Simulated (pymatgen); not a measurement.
# Cs₃HSe₂O₈ seen with X-rays and with neutrons

Cs₃HSe₂O₈ in the monoclinic space group C2/m; a = 10.891 Å, b = 6.383 Å, c = 8.448 Å and β = 112.5°. Both patterns were computed from this one structure by kinematic theory, for Co Kα radiation (1.7903 Å) and neutrons of 1.225 Å (nuclear scattering alone). The axis Q = 4π sin θ/λ doesn’t depend on the wavelength, so lines of the same planes stand at the same place.

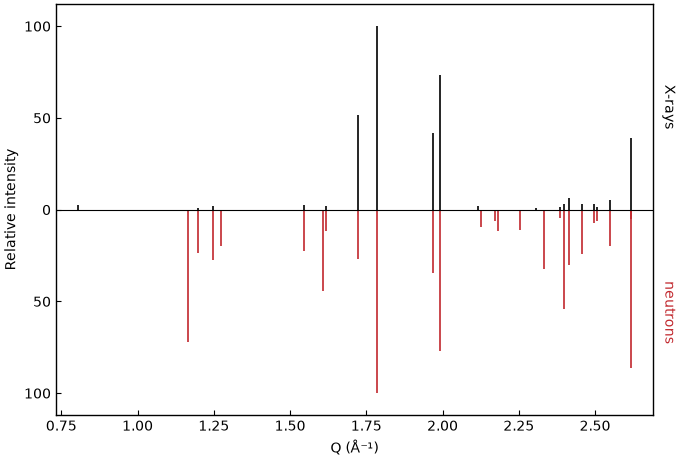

(112̄), at d = 3.523 Å, is the strongest line with both in the range shown. (402̄) goes from 3 % with X-rays to 54 % with neutrons. X-rays scatter from electrons, so Cs with 55 of them outweighs H with 1, and the atoms' scattering falls off towards high Q. Neutrons scatter from nuclei, without such a fall-off, and with scattering lengths that have nothing to do with the number of electrons: 5.4 fm for Cs, 8.0 fm for Se, 5.8 fm for O and −3.7 fm for H. The negative sign of H means a phase opposite to that of the other nuclei. The X-ray pattern was computed with B factors of 0.6 to 1.3 Å², the neutron pattern with B factors of 0.3 to 0.7 Å². Both patterns are scaled to their strongest line in the range shown, and some weak lines are left out.

What the underlying runs cost (pymatgen, Cs3HSe2O8), all on 1 thread of Arm Neoverse V1, shared host:

| run | wall time |
| --- | --- |
| X-ray powder pattern | 1.4 s |
| neutron powder pattern | 1.4 s |
